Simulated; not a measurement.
# Geometry relaxation, with input and output: SiH3Cl

SiH3Cl, computed with RKS PBE0-D4/def2-TZVP.

Figures and captions count atoms from 1; the log counts them from 0 in places.

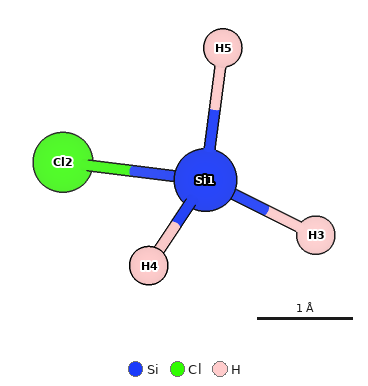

Figure 1. The starting structure (ball-and-stick view, seen at a tilt; atoms are numbered from 1 in the order of the input).

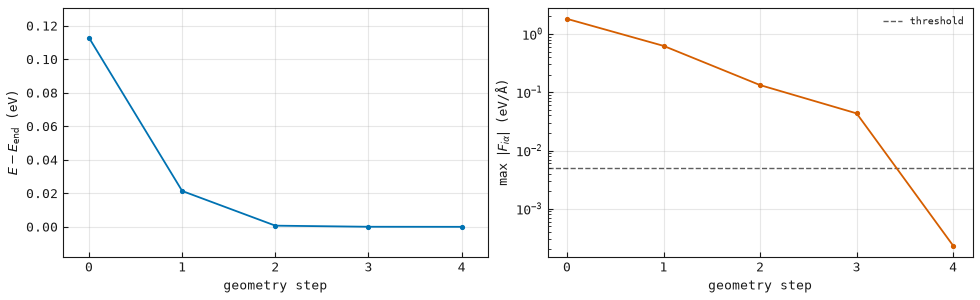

Figure 2. Progress of the relaxation, step by step (the first geometry is step 0 here and step 1 in the log).

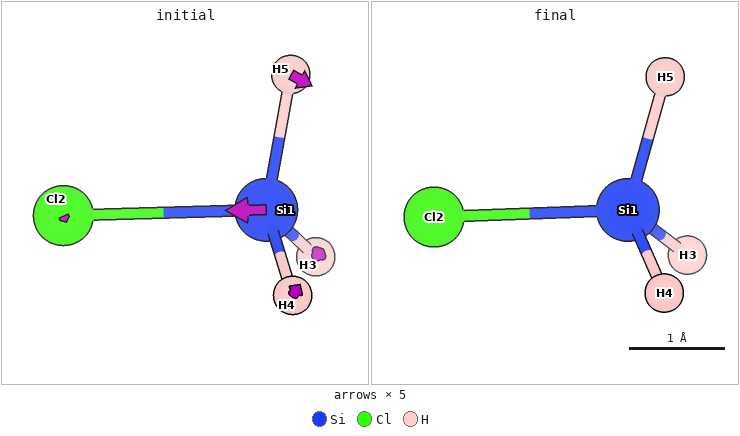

Figure 3. Before (left) and after (right) the relaxation, at one scale (ball-and-stick view, seen on its broad side). The pink arrows give the displacements, magnified 5 times. The atom that moves furthest after the best rigid fit is Si1 (0.089 Å). Largest moves by element: Si 0.089 Å, H 0.053 Å, Cl 0.017 Å. Among the contacts that change: Si1–Cl2 2.149 → 2.054 Å, Si1–H3 1.475 → 1.481 Å. Among the angles that change: Cl2–Si1–H5 102.7° → 108.5°, H3–Si1–H5 114.7° → 110.4°, Cl2–Si1–H3 104.3° → 108.5°. Over 4 geometry steps the energy falls by 0.113 eV. Largest force component: 1.8 eV/Å at the start, 0.00023 eV/Å at the end. (Atoms are counted from 1 in the order of the input.)

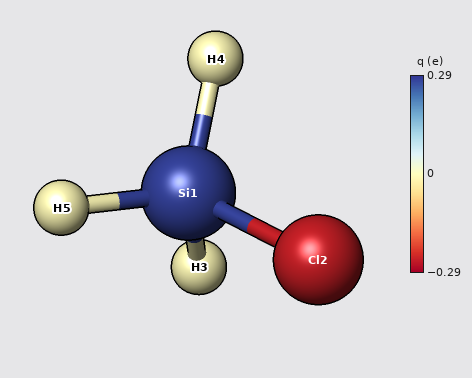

Figure 4. Mulliken charges, as the colour of each atom (ball-and-stick view, seen at a tilt; atoms are numbered from 1 in the order of the input; Mulliken charges depend strongly on the basis). By element: Si +0.28, Cl −0.25 and H −0.01 e.

The input that produced these results follows, with the program's output.

Input
```yaml
crystal:
  periodic: [false, false, false]
  atoms:
    - {symbol: Si, position_ang: [0.046190, -0.356535, 1.871318]}
    - {symbol: Cl, position_ang: [0.717879, -1.078005, -0.038252]}
    - {symbol: H, position_ang: [-1.382881, -0.056454, 1.665269]}
    - {symbol: H, position_ang: [0.868713, 0.838712, 2.128945]}
    - {symbol: H, position_ang: [0.313301, -1.497636, 2.760996]}
basis:
  gaussian: {orbitals: def2-TZVP}
hamiltonian: {xc: pbe0, dispersion: d4}
relax: {f_tol: 0.005, max_steps: 200}
```

Launch command:
```bash
dft run in.yaml --threads 4 --pin off --events-out ev --progress --plain --max-ram 9574MiB
```

Output
```
Functional definition: PBE0
  name "PBE0"
  cite "Adamo & Barone, J. Chem. Phys. 110, 6158 (1999) doi:10.1063/1.478522"
  cite "Perdew, Burke & Ernzerhof, Phys. Rev. Lett. 77, 3865 (1996) doi:10.1103/PhysRevLett.77.3865"
  parent pbe
  parameter a = 0.25
  parameter kappa = 0.804
  parameter beta = 0.06672455060314922
  exchange = (1 - a)*pbe_x(kappa = kappa, mu = beta*pi^2/3) + a*exact_x
  correlation = pbe_c(beta = beta)
668 factors; their error is unknown
mean field evaluation 1: about -20442.8518 eV, gradient 1.1e1 eV
mean field evaluation 2: about -20443.0269 eV, gradient 8.1e0 eV
mean field evaluation 4: about -20443.1494 eV, gradient 4.4e-1 eV
mean field evaluation 8: about -20443.2216 eV, gradient 5.2e-3 eV
mean field -20443.22158559 eV, -751.2745363572 hartree, gradient 6.1e-5 eV, S^2 0.000000; 0 other end points of the search recorded, 0 dependent functions left out
the calculation of the forces begins
reference -20443.22161248 eV, -751.2745373452 hartree; 17, 17 occupied and 75, 75 virtual orbitals, 668 factors
relax step   1: F+E_penalty+E_count = -20443.28365103 eV  Δ(F+E_penalty+E_count) = +0.000e0 eV  max|allowed force component| = 1.822e0 eV/Å  Δτ_max = 0.0000 Å  (21 SCF iters, accepted)
these checks for a lower state are left out or cut short: starts, cluster_reference, orbital_swaps, neighbouring_geometries, increment
668 factors; their error is unknown
mean field evaluation 16: about -20443.3131 eV, gradient 3.8e-5 eV
mean field -20443.31308794 eV, -751.2778990065 hartree, gradient 1.7e-5 eV, S^2 0.000000; 0 other end points of the search recorded, 0 dependent functions left out
the calculation of the forces begins
reference -20443.31311439 eV, -751.2778999783 hartree; 17, 17 occupied and 75, 75 virtual orbitals, 668 factors
relax step   2: F+E_penalty+E_count = -20443.37511113 eV  Δ(F+E_penalty+E_count) = -9.146e-2 eV  max|allowed force component| = 6.260e-1 eV/Å  Δτ_max = 0.1046 Å  (24 SCF iters, accepted)
these checks for a lower state are left out or cut short: starts, cluster_reference, orbital_swaps, neighbouring_geometries, increment
668 factors; their error is unknown
mean field -20443.33355079 eV, -751.2786510025 hartree, gradient 4.5e-5 eV, S^2 0.000000; 0 other end points of the search recorded, 0 dependent functions left out
the calculation of the forces begins
reference -20443.33357722 eV, -751.2786519738 hartree; 17, 17 occupied and 75, 75 virtual orbitals, 668 factors
relax step   3: F+E_penalty+E_count = -20443.39581475 eV  Δ(F+E_penalty+E_count) = -2.070e-2 eV  max|allowed force component| = 1.328e-1 eV/Å  Δτ_max = 0.0423 Å  (24 SCF iters, accepted)
these checks for a lower state are left out or cut short: starts, cluster_reference, orbital_swaps, neighbouring_geometries, increment
668 factors; their error is unknown
mean field -20443.33414631 eV, -751.2786728874 hartree, gradient 4.6e-5 eV, S^2 0.000000; 0 other end points of the search recorded, 0 dependent functions left out
the calculation of the forces begins
reference -20443.33417273 eV, -751.2786738581 hartree; 17, 17 occupied and 75, 75 virtual orbitals, 668 factors
relax step   4: F+E_penalty+E_count = -20443.39647054 eV  Δ(F+E_penalty+E_count) = -6.558e-4 eV  max|allowed force component| = 4.339e-2 eV/Å  Δτ_max = 0.0089 Å  (25 SCF iters, accepted)
these checks for a lower state are left out or cut short: starts, cluster_reference, orbital_swaps, neighbouring_geometries, increment
668 factors; their error is unknown
mean field evaluation 32: about -20443.3342 eV, gradient 2.0e-5 eV
mean field -20443.33419713 eV, -751.2786747549 hartree, gradient 7.2e-5 eV, S^2 0.000000; 0 other end points of the search recorded, 0 dependent functions left out
the calculation of the forces begins
reference -20443.33422355 eV, -751.2786757258 hartree; 17, 17 occupied and 75, 75 virtual orbitals, 668 factors
relax step   5: F+E_penalty+E_count = -20443.39651429 eV  Δ(F+E_penalty+E_count) = -4.375e-5 eV  max|allowed force component| = 2.320e-4 eV/Å  Δτ_max = 0.0013 Å  (17 SCF iters, accepted)
668 factors; their error is unknown
mean field -20443.33419713 eV, -751.2786747549 hartree, gradient 7.2e-5 eV, S^2 0.000000; 1 other end points of the search recorded, 0 dependent functions left out
the calculation of the forces begins
reference -20443.33422355 eV, -751.2786757258 hartree; 17, 17 occupied and 75, 75 virtual orbitals, 668 factors
Total energy: -20443.39654071 eV, -751.2809658391 hartree
Atom 0 at     0.072534    -0.387842     1.792128 Å, force    -0.000137     0.000224     0.000232 eV/Å
Atom 1 at     0.713922    -1.061788    -0.038534 Å, force    -0.000023     0.000023     0.000072 eV/Å
Atom 2 at    -1.368369    -0.060893     1.694692 Å, force     0.000061    -0.000034    -0.000130 eV/Å
Atom 3 at     0.852679     0.819088     2.148897 Å, force     0.000028    -0.000044    -0.000140 eV/Å
Atom 4 at     0.292436    -1.458483     2.791093 Å, force     0.000071    -0.000168    -0.000034 eV/Å
Dipole moment:    -0.081884     0.086039     0.233719 e Å
```

Trajectory as extended XYZ (Å, eV, eV/Å), 5 frames, from step=1 to step=5
```
5
Properties=species:S:1:pos:R:3:forces:R:3 step=1 energy=-20443.28365
Si    0.0462   -0.3565    1.8713    0.5877  -0.6566  -1.8216
Cl    0.7179   -1.0780   -0.0383   -0.3644   0.4298   1.0121
H    -1.3829   -0.0565    1.6653   -0.0822   0.0648   0.2426
H     0.8687    0.8387    2.1289   -0.0499   0.0781   0.2418
H     0.3133   -1.4976    2.7610   -0.0912   0.0839   0.3251
5
Properties=species:S:1:pos:R:3:forces:R:3 step=2 energy=-20443.37511
Si    0.0775   -0.3947    1.7791    0.0631  -0.0884  -0.1792
Cl    0.7292   -1.0726   -0.0856   -0.2150   0.2073   0.6260
H    -1.3666   -0.0564    1.7159    0.0643  -0.0541  -0.1293
H     0.8415    0.8171    2.1650    0.0426  -0.0500  -0.1251
H     0.2815   -1.4433    2.8139    0.0450  -0.0149  -0.1925
5
Properties=species:S:1:pos:R:3:forces:R:3 step=3 energy=-20443.39581
Si    0.0728   -0.3882    1.7914    0.0303  -0.0312  -0.0877
Cl    0.7165   -1.0643   -0.0462   -0.0463   0.0477   0.1328
H    -1.3677   -0.0602    1.6981   -0.0061  -0.0038  -0.0193
H     0.8506    0.8186    2.1516    0.0132   0.0040  -0.0150
H     0.2909   -1.4558    2.7934    0.0089  -0.0168  -0.0108
5
Properties=species:S:1:pos:R:3:forces:R:3 step=4 energy=-20443.39647
Si    0.0729   -0.3882    1.7910   -0.0148   0.0146   0.0434
Cl    0.7138   -1.0616   -0.0381    0.0089  -0.0093  -0.0254
H    -1.3687   -0.0608    1.6948    0.0117  -0.0032  -0.0020
H     0.8528    0.8193    2.1491   -0.0050  -0.0097  -0.0054
H     0.2924   -1.4586    2.7915   -0.0008   0.0076  -0.0107
5
Properties=species:S:1:pos:R:3:forces:R:3 step=5 energy=-20443.39651
Si    0.0725   -0.3878    1.7921   -0.0001   0.0002   0.0002
Cl    0.7139   -1.0618   -0.0385    0.0000   0.0000   0.0001
H    -1.3684   -0.0609    1.6947    0.0001   0.0000  -0.0001
H     0.8527    0.8191    2.1489    0.0000   0.0000  -0.0001
H     0.2924   -1.4585    2.7911    0.0001  -0.0002   0.0000
```

Key numbers

| quantity | value |
| --- | --- |
| outcome | converged |
| total energy | −20443.3965 eV |
| mean-field energy | −20443.3342 eV |
| dispersion energy | −0.0623 eV |
| SCF solution under orbital rotations | stable |
| largest force (length of the vector) at the end | under 0.001 eV/Å |
| dipole moment | 1.26 D |
| hardware | 4 threads of Arm Neoverse V1, 23 GiB of memory available, shared host |
| wall time | 3.1 s (CPU time 11 s) |
| peak memory | 0.51 GiB |
